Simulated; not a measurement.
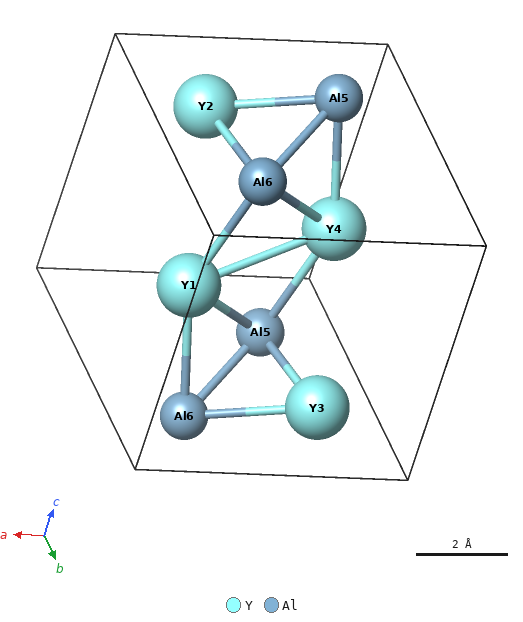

*The structure as given in the input (ball-and-stick view of the reduced cell, seen at an oblique angle; atoms are numbered from 1 in the order of the input).*

## Single-point calculation of Y$_{2}$Al

The run: single-point calculation of Y$_{2}$Al (C2/m, 6 atoms in the cell). Method and program: DFT PBE, scalar-relativistic, plane waves, PAW, no spin polarisation.

The structure was made by a generator, so it may or may not be a known phase. Figures and captions count atoms from 1; the log counts them from 0 in places.

The input:
```yaml
crystal:
  lattice:
    - [5.1192304834, -3.2114257077, 0.0]
    - [5.1192304834, 3.2114257077, 0.0]
    - [-5.0766893365, 0.0, 5.1392651132]
  atoms:
    - { symbol: "Y", position: [0.6826366359, 0.6826366359, 0.5207419044] }
    - { symbol: "Y", position: [0.1619642145, 0.1619642145, 0.843421171] }
    - { symbol: "Y", position: [0.8380357855, 0.8380357855, 0.156578829] }
    - { symbol: "Y", position: [0.3173633641, 0.3173633641, 0.4792580956] }
    - { symbol: Al, position: [0.2812362751, 0.7187637249, 0.0] }
    - { symbol: Al, position: [0.7187637249, 0.2812362751, 0.0] }
basis:
  ecutwfc: 420
kpoints:
  mp_grid: { grid: [4, 4, 4] }
hamiltonian:
  xc: pbe
scf:
  occupations: { method: gaussian, width: 0.1 }
  lower_state_search: "off"
output:
  forces: true
  stress: true
  eigenvalues: true
```

Launched with:
```bash
dft run input.yaml --threads 1 --pin off --max-ram 2560MiB --backend cpu --events-out ev --progress --plain --runs-dir out
```

Log:
```
Engine: dft, aarch64-unknown-linux-gnu
Pseudopotentials: kind: paw
Pseudopotential: Y, paw, valence charge 11, recommended cutoff 420 eV (normal), Y.paw
Pseudopotential: Al, paw, valence charge 3, recommended cutoff 420 eV (normal), Al.paw
Functional definition: PBE
  parameter kappa = 0.804
  parameter beta = 0.06672455060314922
  exchange = pbe_x(kappa = kappa, mu = beta*pi^2/3)
  correlation = pbe_c(beta = beta)
Crystal: 6 atoms, lattice volume = 168.979 Å³
Basis set: ecut = 420 eV, 3259 PW (Γ), exchange–correlation on 90×90×100 points (8 copies of the dense FFT grid, shifted against one another)
Bands: 31, of which v1, the nominal top of the filled ones, is band 25 counted from 1 (24 counted from 0)
Symmetry: 4 space group operations
Space group: C2/m (ITA 12), of the structure as read, at distance tolerance 5.5e-5 Å
k-points: 24 of 64
Non-local potential: Y, projectors of the file, l = 0: 3, l = 1: 2, l = 2: 2, l = 3: 1
Non-local potential: Al, projectors of the file, l = 0: 2, l = 1: 2, l = 2: 1
PAW form: soft (Blöchl's): semilocal exchange-correlation on the pseudo side does not see the compensation charge
PAW one-centre angular grid: Y, 590 points (default); XC on 64 Gauss nodes
PAW one-centre angular grid: Al, 110 points (default); XC on 64 Gauss nodes
Initial density: superposition of atomic densities (neutral atoms: chi_scale 0, normalization atom), corrected by the library's trained network
Initial wavefunctions: pseudopotential atomic-orbital guess
Functional: x = pbe(κ = 0.804, μ = 0.2195149727645171), c = pbe(β = 0.06672455060314922)
SCF iter   1: F=—  HF=-16471.145132 eV  |F-HF|=—  |Δ(HF+E_count)|=         —  Δρ=3.28e-3  dr2=2.84e-2  ethr=1.77e-3  ⟨swp⟩=5.5  Hψ=3168  notcnv=0
preconditioner: auto → Kerker (q_TF=auto, 2.227 Å⁻¹)  [metal: Δε(μ)=0.000 eV  Ē_g=2.877 eV  σ=0.100 eV  W_gap=0.00  n_scr=34 (ndim 8)  ℏωp=12.1 eV  f_vac=0.000  D(μ)=8.75/eV (n_scr^D=74)]
SCF iter   2: F=—  HF=-16471.146085 eV  |F-HF|=—  |Δ(HF+E_count)|=   9.53e-4  Δρ=2.18e-3  dr2=1.19e-2  ethr=5.68e-5  ⟨swp⟩=1.3  Hψ=953  notcnv=0
SCF iter   3: F=—  HF=-16471.145687 eV  |F-HF|=—  |Δ(HF+E_count)|=   3.98e-4  Δρ=3.72e-4  dr2=3.81e-4  ethr=2.39e-5  ⟨swp⟩=2.0  Hψ=888  notcnv=0
SCF iter   4: F=—  HF=-16471.145674 eV  |F-HF|=—  |Δ(HF+E_count)|=   1.31e-5  Δρ=1.19e-4  dr2=3.69e-5  ethr=7.63e-7  ⟨swp⟩=1.6  Hψ=804  notcnv=0
SCF iter   5: F=—  HF=-16471.145786 eV  |F-HF|=—  |Δ(HF+E_count)|=   1.12e-4  Δρ=1.58e-5  dr2=8.46e-7  ethr=7.39e-8  ⟨swp⟩=2.0  Hψ=934  notcnv=0
SCF iter   6: F=-16471.145786 eV  HF=-16471.145786 eV  |F-HF|=4.28e-8  |Δ(HF+E_count)|=   2.74e-8  Δρ=4.97e-6  dr2=9.17e-8  ethr=2.00e-10  ⟨swp⟩=6.6  Hψ=2900  notcnv=0
SCF 1 converged in 6 iterations: F = -16471.145786 eV  dr2 = 9.17e-8
  greatest PAW one-centre occupation: 0.993 electrons in one spin orbital (limit 2), on the Y atom at site 3 (counted from 0), in its partial waves of l = 0
```

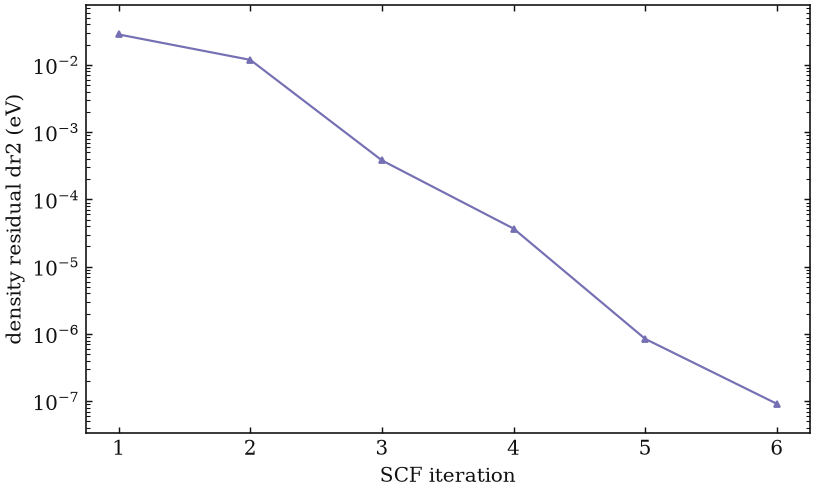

*Convergence of the self-consistent field: density residual dr2 against the SCF iteration.*

The residual falls at every step.

```
SCF converged after 6 iterations
Free energy (F): -16471.145786 eV
Harris-Foulkes:  -16471.145786 eV  (|F-HF|=4.28e-8)
Internal energy: -16471.101534 eV  (E = F + TS)
E sigma→0 (E₀):  -16471.123660 eV
Entropy (-TS):   -0.044252 eV (-7.375 meV/atom)
Fermi energy:    8.462008 eV
--- Per-component energies (eV) ---
  E_band       = -495.131932
  E_kinetic    = 1260.124974
  E_local      = -2606.169827  (includes V_loc(G=0)·N_el)
  E_nonlocal   = 220.488504
  E_hartree    = 850.592947
  E_xc         = -770.041700
  E_vxc        = -850.395077  (∫ρ·V_xc dr)
  E_paw        = -12236.283418  (= ΣΔE_a)
  E_vpaw       = -220.362721  (= ΣTr[D̂ρ^β])
  E_aug_tail   = 0.000008  (compensation charges beyond the density's cutoff)
  E_ewald      = -3189.813021
  E_smearing   = -0.044252  (= −TS)
  E_closure    = 0.000000  (closes the sum)
  Σ components = -16471.145786   (vs F -16471.145786, Δ=0.00e0)
--- Forces (eV/Å), atoms counted from 1 ---
  atom   1  Y      0.02888615    -0.00000000     0.00935250
  atom   2  Y      0.00560938     0.00000000     0.03537905
  atom   3  Y     -0.00560938    -0.00000000    -0.03537905
  atom   4  Y     -0.02888615     0.00000000    -0.00935250
  atom   5  Al     0.00000000    -0.07834713    -0.00000000
  atom   6  Al    -0.00000000     0.07834713     0.00000000
  max |Σ_I F_I| component: 6.94e-18 eV/Å
--- Stress (GPa, compression-positive) ---
       -0.105669       0.000000       0.006074
        0.000000       0.175357      -0.000000
        0.006074      -0.000000      -0.199501
  P = ⅓ Tr σ = -0.0433 GPa (-0.433 kbar)
--- Band table (eV; the first three rows and the last of 24) ---
  k-point 0: bands = ["-34.1586", "-34.1264", "-34.1126", "-34.1049", "-14.3373", "-14.2206", "-14.2083", "-14.1983", "-14.1970", "-14.1907", "-14.1354", "-14.0263", "-14.0049", "-14.0043", "-14.0019", "-13.9643", "1.8238", "4.7634", "6.5058", "7.1615", "7.4536", "7.4685", "7.8633", "8.1704", "8.1799", "8.3270", "8.3664", "8.6836", "9.7119", "9.8732", "10.8819"]
  k-point 1: bands = ["-34.1533", "-34.1278", "-34.1122", "-34.1093", "-14.3090", "-14.2691", "-14.2134", "-14.2082", "-14.1865", "-14.1233", "-14.1094", "-14.0657", "-14.0393", "-14.0078", "-13.9956", "-13.9668", "2.1484", "4.9023", "5.7365", "6.5985", "7.4834", "7.8260", "7.8822", "8.0227", "8.2726", "8.4672", "8.5305", "8.6461", "9.8962", "9.9411", "10.5805"]
  k-point 2: bands = ["-34.1470", "-34.1274", "-34.1173", "-34.1108", "-14.2869", "-14.2377", "-14.2262", "-14.2096", "-14.1781", "-14.1633", "-14.1050", "-14.0629", "-14.0576", "-14.0105", "-13.9864", "-13.9743", "2.5968", "4.9926", "5.0616", "6.2882", "7.6473", "7.7022", "7.8272", "7.9070", "8.0669", "8.2300", "9.0177", "9.0436", "9.7639", "10.1648", "10.6336"]
  k-point 23: bands = ["-34.1394", "-34.1347", "-34.1243", "-34.1042", "-14.2861", "-14.2392", "-14.2361", "-14.1993", "-14.1768", "-14.1645", "-14.1117", "-14.0570", "-14.0554", "-14.0117", "-13.9823", "-13.9788", "2.6045", "5.0030", "5.0605", "6.2836", "7.6246", "7.6929", "7.8548", "7.9129", "8.0973", "8.2282", "8.9939", "9.0614", "9.7420", "10.1257", "10.5987"]
```

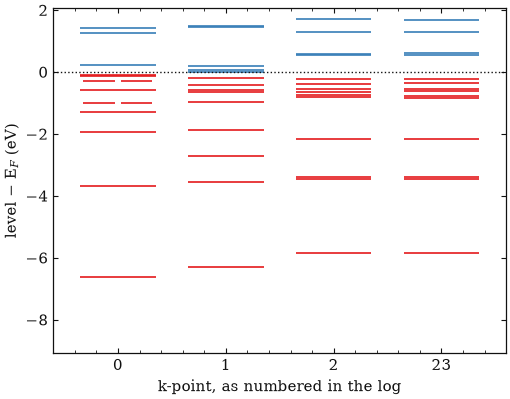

*Kohn–Sham levels near the Fermi level (dotted) at the few k-points that the log prints; levels within 0.02 eV of each other stand side by side.*

The system is metallic on the full mesh.

Summary:

```tsv
quantity	value
outcome	converged
space group (tolerance 0.01 Å)	C2/m (12)
electrons treated	50
free energy	−16471.1458 eV
Fermi energy	8.462 eV
gap on the k-point mesh	none (metallic)
pressure	−0.04 GPa
largest force (length of the vector)	0.078 eV/Å
hardware	1 thread of Arm Neoverse V2, 24 GiB of memory available, shared host
wall time	5.7 s
peak memory	0.44 GiB
```
